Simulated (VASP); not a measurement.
# CeRh₃B₂ seen along its three axes

CeRh₃B₂, hexagonal, space group P6/mmm (No. 191), a = 5.406 Å and c = 3.080 Å. The picture shows the structure after relaxing cell and atoms with PBEsol in VASP.

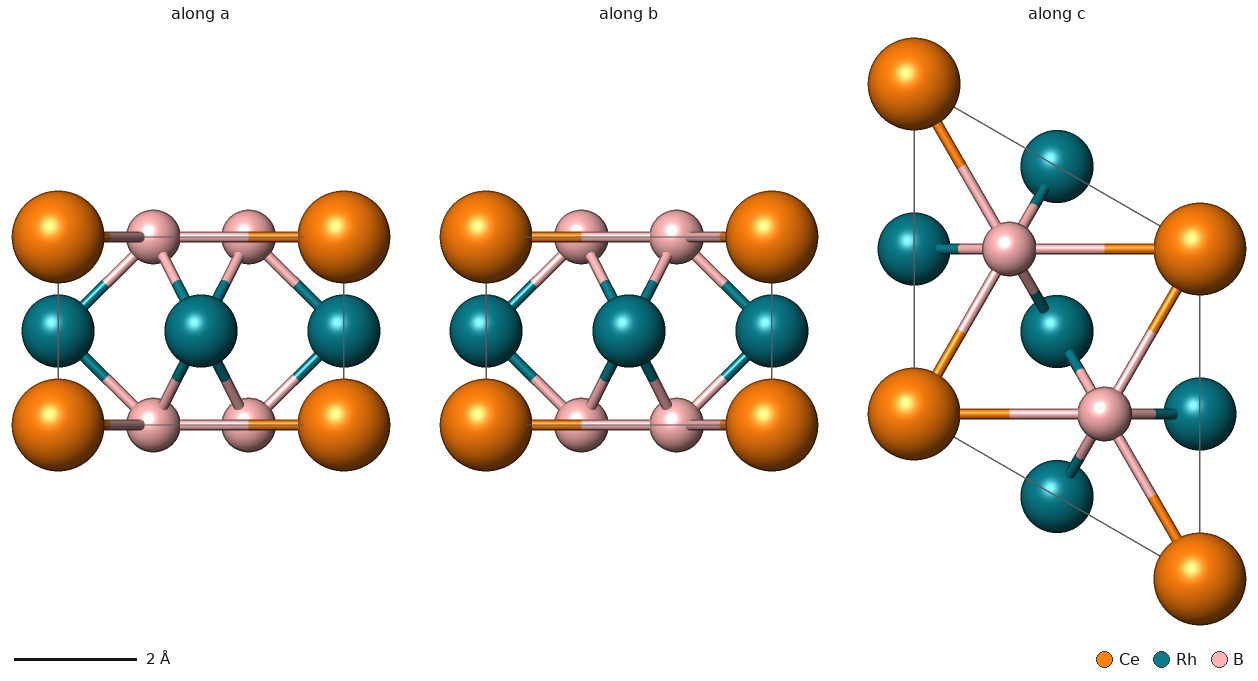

Down c the outline of the cell is a rhombus with angles of 60° and 120°, 5.41 Å on a side. The other two views show the cell's height c = 3.08 Å.

Atoms that lie behind one another merge in such a view: the 17 balls drawn show at 11 places down a, 11 places down b and 11 places down c.

The run (VASP, cell relaxation, PBEsol, spin-polarised, CeB2Rh3, 6 atoms, k-mesh 6×6×10, cutoff 450 eV) took 11 min on 4 MPI ranks of AMD EPYC 7R43 (Zen 3), shared host.
